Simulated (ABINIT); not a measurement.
# Beyond one shot: NaHO (R3m)

Wanted: G0W0 and self-consistent gaps of NaHO (R3m), with the cost of the cycles.

Program: ABINIT 10.8.3. Level of theory: LDA and many-body steps on it, plane waves. Results are calculated unless marked as measured.

## 1. The structure

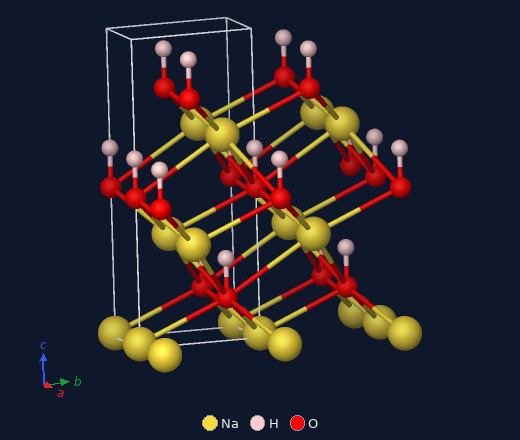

The cell as given, slightly off an axis (sodium yellow, hydrogen pink, oxygen red). 2×2×1 cells are drawn. This picture shows the conventional cell, with its axes. Bonds to atoms that aren't drawn are left out. Some periodic images of atoms are drawn too.

Coordinates:

```cif
data_structure
_symmetry_space_group_name_H-M 'R3m:H'
_symmetry_Int_Tables_number 160
_cell_length_a 3.8113
_cell_length_b 3.8113
_cell_length_c 7.6215
_cell_angle_alpha 90.000
_cell_angle_beta 90.000
_cell_angle_gamma 120.000
_cell_volume 95.88
loop_
_atom_site_label
_atom_site_type_symbol
_atom_site_symmetry_multiplicity
_atom_site_Wyckoff_symbol
_atom_site_fract_x
_atom_site_fract_y
_atom_site_fract_z
_atom_site_occupancy
Na1 Na 3 a 0.33333 0.66667 0.68070 1
H1 H 3 a 0.33333 0.66667 0.27997 1
O1 O 3 a 0.33333 0.66667 0.15254 1
```

The cell and positions are those that the Materials Project relaxed with its own functionals (PBE, PBE+U or r2SCAN), kept fixed.

## 2. Empty states on the mesh, 4×4×4 mesh, 25 bands

This step: ABINIT 10.8.3; DFT, LDA, plane waves, norm-conserving pseudopotentials.

The sums over transitions need many empty states on a uniform mesh; this step solves for them.

The input, run.abi:

```
acell 3*1.0 Angstrom
rprim 
  1.905653384186 1.100229494321 2.540512334809
  -1.905653384186 1.100229494321 2.540512334809
  -0.000000000000 -2.200458988704 2.540512334782
ntypat 3
znucl 11 1 8
natom 3
typat 1 2 3
xred 
  0.014030000000 0.014030000000 0.014030000000
  0.613306000000 0.613306000000 0.613306000000
  0.485869000000 0.485869000000 0.485869000000
pp_dirpath "pseudos"
pseudos "Na.upf, H.upf, O.upf"
ecut 38
ngkpt 4 4 4
nshiftk 1
shiftk 0 0 0
kptopt 1
chksymbreak 0
iscf -2
irdden 1
istwfk *1
nband 25
nbdbuf 4
tolwfr 1e-09
nstep 60
prtvol 0
indata_prefix "in"
outdata_prefix "out"
tmpdata_prefix "tmp"
```

The run is started by

```bash
> OMP_NUM_THREADS=1 mpirun -n 4 abinit run.abi > log
```

Numbers of over 12 decimals in the logs are rounded to 6 here.

What it wrote:

```text
.Version 10.8.3 of ABINIT. v10.8.2 released Aug 2026.

 Symmetries : space group R3 m (#160); Bravais hR (rhombohedral)
[... echo of the input left out ...]
== DATASET  1 ==================================================================
-   mpi_nproc: 4, omp_nthreads: 1 (-1 if OMP is not activated)

--- !DatasetInfo
iteration_state: {dtset: 1, }
dimensions: {natom: 3, nkpt: 13, mband: 25, nsppol: 1, nspinor: 1, nspden: 1, mpw: 2428, }
cutoff_energies: {ecut:  38.0, pawecutdg:  -1.0, }
[...]
0.08719    0.44655    0.44655    0.45892    0.59542    0.63627    0.63627    0.70792
   0.70792    0.82733    0.94200    0.94200    0.94787    1.06558    1.26880    1.26880
   1.29021
 prteigrs : prtvol=0 or 1, do not print more k-points.

== END DATASET(S) ==============================================================
================================================================================

 -outvars: echo values of variables after computation  --------
            nband          25
             nkpt          13
          spgroup         160
 [... the other variables as echoed above ...]

 Calculation completed.
```

Elapsed: 3.7 s, on 4 MPI ranks of Arm Neoverse V2, shared host; peak memory 0.25 GiB.

Numbers from this step:

```yaml
gap: 3.075 eV
k_of_the_valence_top: 0, 0, 0
k_of_the_conduction_bottom: 0, 0, 0
least_direct_gap: 3.075 eV
k_points_computed: 13
lowest_point_of_the_top_converged_band_above_the_valence_top: 26.50 eV
```

On this mesh the gap is 3.075 eV.

The density comes from a self-consistent run that is not shown.

## 3. Screening, 4×4×4 mesh, 21 bands, screening to 87.1 eV

The RPA dielectric matrix is built and inverted for each q.

This step: RPA screening on LDA, plane waves, norm-conserving pseudopotentials.

run.abi, as its differences from that of step 2:

```diff
@@ -21,10 +21,11 @@
 chksymbreak 0
-iscf -2
-irdden 1
 istwfk *1
-nband 25
-nbdbuf 4
-tolwfr 1e-09
-nstep 60
-prtvol 0
+occopt 1
+irdwfk 1
+optdriver 3
+nband 21
+ecuteps 3.2
+inclvkb 2
+awtr 1
+symchi 1
 indata_prefix "in"
```

What it wrote:

```text
.Version 10.8.3 of ABINIT. v10.8.2 released Aug 2026.

 Symmetries : space group R3 m (#160); Bravais hR (rhombohedral)
[... echo of the input left out ...]
== DATASET  1 ==================================================================
-   mpi_nproc: 4, omp_nthreads: 1 (-1 if OMP is not activated)

--- !DatasetInfo
iteration_state: {dtset: 1, }
dimensions: {natom: 3, nkpt: 13, mband: 21, nsppol: 1, nspinor: 1, nspden: 1, mpw: 2428, }
cutoff_energies: {ecut:  38.0, pawecutdg:  -1.0, }
electrons: {nelect:   1.60000000E+01, charge:   0.00000000E+00, occopt:   1.00000000E+00, tsmear:   1.00000000E-02, }

 SCREENING: Calculation of the susceptibility and dielectric matrices

 Based on a program developped by R.W. Godby, V. Olevano, G. Onida, and L. Reining.
 Incorporated in ABINIT by V. Olevano, G.-M. Rignanese, and M. Torrent.
.Using double precision arithmetic ; gwpc =  8

[... cell and pseudopotentials left out ...]
--------------------------------------------------------------------------------

 ==== K-mesh for the wavefunctions ====
 Number of points in the irreducible wedge :    13
[... list of points left out ...]
 Together with  6 symmetry operations and time-reversal symmetry
 yields    64 points in the full Brillouin Zone.

 ==== Q-mesh for the screening function ====
 Number of points in the irreducible wedge :    13
[... list of points left out ...]
 Together with  6 symmetry operations and time-reversal symmetry
 yields    64 points in the full Brillouin Zone.

 setmesh: FFT mesh size selected  =    24x   24x   24
          total number of points  =        13824

 vcoul_init : cutoff-mode = AUXILIARY_FUNCTION
 q-points for optical limit:   1
     1)      0.000010    0.000020    0.000030

- screening: taking advantage of time-reversal symmetry
- Maximum band index for partially occupied states nbvw = 8
- Remaining bands to be divided among processors   nbcw = 13
- Number of bands treated by each node ~3

 Number of electrons calculated from density =   16.0000; Expected =   16.0000
 average of density, n =  0.074186
 r_s =    1.4764
 omega_plasma =   26.2735 [eV]

 calculating chi0 at frequencies [eV] :
  1    0.000000E+00    0.000000E+00
  2    0.000000E+00    2.627347E+01

--------------------------------------------------------------------------------
  q-point number  1        q = ( 0.000000, 0.000000, 0.000000) [r.l.u.]
--------------------------------------------------------------------------------
[... chi0 elements left out ...]
 For q-point:  0.000010 0.000020 0.000030
  dielectric constant =   2.3403
  dielectric constant without local fields =   2.5317

  Average fulfillment of the sum rule on Im[epsilon] for q-point    1 :     17.10  [%]
[... wings left out ...]
  q-point number  2        q = ( 0.250000, 0.000000, 0.000000) [r.l.u.]
--------------------------------------------------------------------------------
[... chi0 elements left out ...]
  Average fulfillment of the sum rule on Im[epsilon] for q-point    2 :     33.78  [%]

 [... 11 further q-points ...]
```

Run time: 4.6 s. Hardware: 4 MPI ranks; peak memory 0.42 GiB; 18 s of CPU time.

Numbers from this step:

```yaml
eps_infinity_with_local_fields_on_this_mesh_along_the_program_s_q_direction: 2.340
the_same_without_local_fields: 2.532
plasma_frequency: 26.27 eV
plane_waves_in_the_screening_matrix: 57
```

Local fields lower ε∞ by 8 %. On a Γ-centred mesh this coarse the value itself is usually too large, while a short band sum pulls it down.

## 4. G0W0

The self-energy is evaluated for the states that the input lists, and the levels follow from it, in one-shot runs by the linearised quasiparticle equation.

This step: G0W0 on LDA, plane waves, norm-conserving pseudopotentials.

run.abi, as its differences from that of step 3:

```diff
@@ -24,8 +24,15 @@
 irdwfk 1
-optdriver 3
+optdriver 4
 nband 21
+gwcalctyp 0
+ecutsigx 38
+symsigma 1
+nkptgw 1
+kptgw 
+  0.0000000000 0.0000000000 0.0000000000
+bdgw 
+  7 11
 ecuteps 3.2
-inclvkb 2
-awtr 1
-symchi 1
+irdscr 1
+ppmodel 1
 indata_prefix "in"
```

What it wrote:

```text
.Version 10.8.3 of ABINIT. v10.8.2 released Aug 2026.

 Symmetries : space group R3 m (#160); Bravais hR (rhombohedral)
[... echo of the input left out ...]
== DATASET  1 ==================================================================
-   mpi_nproc: 4, omp_nthreads: 1 (-1 if OMP is not activated)

--- !DatasetInfo
iteration_state: {dtset: 1, }
dimensions: {natom: 3, nkpt: 13, mband: 21, nsppol: 1, nspinor: 1, nspden: 1, mpw: 2428, }
cutoff_energies: {ecut:  38.0, pawecutdg:  -1.0, }
electrons: {nelect:   1.60000000E+01, charge:   0.00000000E+00, occopt:   1.00000000E+00, tsmear:   1.00000000E-02, }

 SIGMA: Calculation of the GW corrections

 Based on a program developped by R.W. Godby, V. Olevano, G. Onida, and L. Reining.
 Incorporated in ABINIT by V. Olevano, G.-M. Rignanese, and M. Torrent.
.Using double precision arithmetic ; gwpc =  8

[... cell and pseudopotentials left out ...]
--------------------------------------------------------------------------------

 ==== K-mesh for the wavefunctions ====
 Number of points in the irreducible wedge :    13
[... list of points left out ...]
 Together with  6 symmetry operations and time-reversal symmetry
 yields    64 points in the full Brillouin Zone.

 ==== Q-mesh for screening function ====
 Number of points in the irreducible wedge :    13
[... list of points left out ...]
 Together with  6 symmetry operations and time-reversal symmetry
 yields    64 points in the full Brillouin Zone.

 vcoul_init : cutoff-mode = AUXILIARY_FUNCTION
 q-points for optical limit:   1
     1)      0.000010    0.000020    0.000030
 setmesh: FFT mesh size selected  =    36x   36x   36
          total number of points  =        46656

 Number of electrons calculated from density =   16.0000; Expected =   16.0000
 average of density, n =  0.074186
 r_s =    1.4764
 omega_plasma =   26.2735 [eV]

 === KS Band Gaps ===
  >>>> For spin  1
   Minimum direct gap =   3.0749 [eV], located at k-point      :   0.0000  0.0000  0.0000
   Fundamental gap    =   3.0749 [eV], Top of valence bands at :   0.0000  0.0000  0.0000
                                       Bottom of conduction at :   0.0000  0.0000  0.0000
 SIGMA fundamental parameters:
 PLASMON POLE MODEL  1
 number of plane-waves for SigmaX                 2413
 number of plane-waves for SigmaC and W             57
 number of plane-waves for wavefunctions          2413
 number of bands                                    21
 number of independent spin polarizations            1
 number of spinorial components                      1
 number of k-points in IBZ                          13
 number of q-points in IBZ                          13
 number of symmetry operations                       6
 number of k-points in BZ                           64
 number of q-points in BZ                           64
 number of frequencies for dSigma/dE                 9
 frequency step for dSigma/dE [eV]                0.25
 number of omega for Sigma on real axis              0
 max omega for Sigma on real axis  [eV]           0.00
 zcut for avoiding poles [eV]                     0.10

 EPSILON^-1 parameters (SCR file):
 dimension of the eps^-1 matrix on file             57
 dimension of the eps^-1 matrix used                57
 number of plane-waves for wavefunctions          2413
 number of bands                                    21
 number of q-points in IBZ                          13
 number of frequencies                               2
 number of real frequencies                          1
 number of imag frequencies                          1

 matrix elements of self-energy operator (all in [eV])

 Perturbative Calculation

--- !SelfEnergy_ee
iteration_state: {dtset: 1, }
kpoint     : [   0.000,    0.000,    0.000, ]
spin       : 1
KS_gap     :    3.075
QP_gap     :    6.049
Delta_QP_KS:    2.974
data: !SigmaeeData |
     Band     E0 <VxcDFT>   SigX SigC(E0)      Z dSigC/dE  Sig(E)    E-E0       E
        7  -0.702 -18.927 -24.865   4.466   0.787  -0.271 -20.085  -1.158  -1.860
        8  -0.702 -18.927 -24.865   4.466   0.787  -0.271 -20.085  -1.158  -1.860
        9   2.373 -10.279  -5.721  -2.460   0.865  -0.155  -8.464   1.816   4.188
       10  12.151  -7.750  -2.331  -2.872   0.869  -0.151  -5.537   2.214  14.365
       11  12.151  -7.750  -2.331  -2.872   0.869  -0.151  -5.537   2.214  14.365

== END DATASET(S) ==============================================================
================================================================================

 -outvars: echo values of variables after computation  --------
           etotal      0.0000000000E+00
            nband          21
             nkpt          13
          spgroup         160
 [... the other variables as echoed above ...]

 Calculation completed.
```

Wall time 2.1 s (4 MPI ranks); peak memory 0.11 GiB; 8 s of CPU time.

This step gave:

| Property | Result |
| --- | --- |
| G0W0 gap on the points computed | 6.048 eV |
| starting gap on the mesh | 3.075 eV |
| k of the valence top | 0, 0, 0 |
| k of the conduction bottom | 0, 0, 0 |
| Z at the valence top | 0.787 |
| Z at the conduction bottom | 0.865 |
| least direct G0W0 gap on the computed points | 6.048 eV |

The gap on the mesh goes from 3.07 eV to 6.05 eV, a correction of +2.97 eV.

## 5. QSGW, cycle 1

This step: QSGW on LDA, plane waves, norm-conserving pseudopotentials.

run.abi, as its differences from that of step 4:

```diff
@@ -26,10 +26,34 @@
 nband 21
-gwcalctyp 0
+gwcalctyp 28
 ecutsigx 38
-symsigma 1
-nkptgw 1
+symsigma 0
+nkptgw 13
 kptgw 
   0.0000000000 0.0000000000 0.0000000000
+  0.2500000000 0.0000000000 0.0000000000
+  0.5000000000 0.0000000000 0.0000000000
+  0.2500000000 0.2500000000 0.0000000000
+  0.5000000000 0.2500000000 0.0000000000
+  -0.2500000000 0.2500000000 0.0000000000
+  0.5000000000 0.5000000000 0.0000000000
+  0.2500000000 0.2500000000 0.2500000000
+  0.5000000000 0.2500000000 0.2500000000
+  -0.2500000000 0.2500000000 0.2500000000
+  0.5000000000 0.5000000000 0.2500000000
+  -0.2500000000 0.5000000000 0.2500000000
+  0.5000000000 0.5000000000 0.5000000000
 bdgw 
-  7 11
+  1 15
+  1 15
+  1 15
+  1 15
+  1 15
+  1 15
+  1 15
+  1 15
+  1 15
+  1 15
+  1 15
+  1 15
+  1 15
 ecuteps 3.2
@@ -37,2 +61,3 @@
 ppmodel 1
+rhoqpmix 0.3
 indata_prefix "in"
```

What it wrote:

```text
.Version 10.8.3 of ABINIT. v10.8.2 released Aug 2026.

 Symmetries : space group R3 m (#160); Bravais hR (rhombohedral)
[... echo of the input left out ...]
== DATASET  1 ==================================================================
-   mpi_nproc: 4, omp_nthreads: 1 (-1 if OMP is not activated)

--- !DatasetInfo
iteration_state: {dtset: 1, }
dimensions: {natom: 3, nkpt: 13, mband: 21, nsppol: 1, nspinor: 1, nspden: 1, mpw: 2428, }
cutoff_energies: {ecut:  38.0, pawecutdg:  -1.0, }
electrons: {nelect:   1.60000000E+01, charge:   0.00000000E+00, occopt:   1.00000000E+00, tsmear:   1.00000000E-02, }

 SIGMA: Calculation of the GW corrections

 Based on a program developped by R.W. Godby, V. Olevano, G. Onida, and L. Reining.
 Incorporated in ABINIT by V. Olevano, G.-M. Rignanese, and M. Torrent.
.Using double precision arithmetic ; gwpc =  8

[... cell and pseudopotentials left out ...]
--------------------------------------------------------------------------------

 ==== K-mesh for the wavefunctions ====
 Number of points in the irreducible wedge :    13
[... list of points left out ...]
 Together with  6 symmetry operations and time-reversal symmetry
 yields    64 points in the full Brillouin Zone.

 ==== Q-mesh for screening function ====
 Number of points in the irreducible wedge :    13
[... list of points left out ...]
 Together with  6 symmetry operations and time-reversal symmetry
 yields    64 points in the full Brillouin Zone.

 vcoul_init : cutoff-mode = AUXILIARY_FUNCTION
 q-points for optical limit:   1
     1)      0.000010    0.000020    0.000030
 setmesh: FFT mesh size selected  =    36x   36x   36
          total number of points  =        46656

 Number of electrons calculated from density =   16.0000; Expected =   16.0000
[...]
QP_gap     :   13.480
Delta_QP_KS:    4.553
data: !SigmaeeData |
     Band     E_DFT   <VxcDFT>   E(N-1)  <Hhartree>   SigX  SigC[E(N-1)]    Z     dSigC/dE  Sig[E(N)]  DeltaE  E(N)_pert E(N)_diago
[...]
--- !SelfEnergy_ee
iteration_state: {dtset: 1, }
kpoint     : [   0.500,    0.500,    0.500, ]
spin       : 1
KS_gap     :    7.530
QP_gap     :   11.391
Delta_QP_KS:    3.860
data: !SigmaeeData |
     Band     E_DFT   <VxcDFT>   E(N-1)  <Hhartree>   SigX  SigC[E(N-1)]    Z     dSigC/dE  Sig[E(N)]  DeltaE  E(N)_pert E(N)_diago
[...]
14    16.507   -10.971    16.507    27.478    -4.263    -3.471     1.000     0.000    -7.734     3.237    19.744    19.756
       15    16.507   -10.971    16.507    27.478    -4.263    -3.471     1.000     0.000    -7.734     3.237    19.744    19.756

 New Fermi energy :        4.242375E-02 Ha ,    1.154409E+00 eV
 New Exchange energy :    -1.015830E+01 Ha ,   -2.764215E+02 eV

 === QP Band Gaps ===
  >>>> For spin  1
   Minimum direct gap =   6.6592 [eV], located at k-point      :   0.0000  0.0000  0.0000
   Fundamental gap    =   6.6592 [eV], Top of valence bands at :   0.0000  0.0000  0.0000
                                       Bottom of conduction at :   0.0000  0.0000  0.0000

 writing QP data on file : out_QPS

 Convergence of QP corrections
 >>>>> For spin  1 <<<<<
.  kptgw no:  1; Maximum DeltaE = ( -17.097   1.332) for band index:  1
.  kptgw no:  2; Maximum DeltaE = ( -17.251   1.250) for band index:  1
.  kptgw no:  3; Maximum DeltaE = ( -17.095   1.362) for band index:  1
[...]
.  kptgw no: 12; Maximum DeltaE = ( -17.284   1.402) for band index:  1
.  kptgw no: 13; Maximum DeltaE = ( -17.133   1.637) for band index:  1

== END DATASET(S) ==============================================================
================================================================================

 -outvars: echo values of variables after computation  --------
           etotal      0.0000000000E+00
            nband          21
             nkpt          13
          spgroup         160
 [... the other variables as echoed above ...]

 Calculation completed.
```

It took 29 s on 4 MPI ranks; peak memory 0.93 GiB; 1.9 min of CPU time.

Numbers from this step:

| Item | Value |
| --- | --- |
| quasiparticle gap on the mesh | 6.659 eV |
| gap of the density functional on the mesh | 3.075 eV |
| k of the valence top | 0, 0, 0 |
| k of the conduction bottom | 0, 0, 0 |
| Z at the valence top | 1 |
| Z at the conduction bottom | 1 |
| least direct quasiparticle gap on the computed points | 6.659 eV |

Against G0W0 in ABINIT (4×4×4 mesh, 21 bands, screening to 87.1 eV, Godby-Needs plasmon pole), the gap moves by +0.611 eV.

[end of part 1 of 4]

[Paths, hosts, dates, memory and timing lines, banners, echoed tables and standing remarks are left out of the program output.]

[Logs are printed without paths, hosts, clocks, repeated set-up lines and the standing remarks that a program may print on its own settings, such as how far it seeks lower states.]

[Runs of the session that timed out or met a known fault of the program may be left out.]

[Hosts, paths, dates, database ids (printed as entryN), source tags and the programs' standing remarks are cut or masked in the printed files.]

[G0W0 gaps are taken among the corrected bands and points alone; a level outside them can change the order at an edge.]

[Where the unnamed code stands beside ABINIT at settings called matched, ABINIT's density can come from a denser mesh and the files from another edition; pairs whose starting gaps differed by over 0.03 eV were left out, so agreement reads better than it is.]
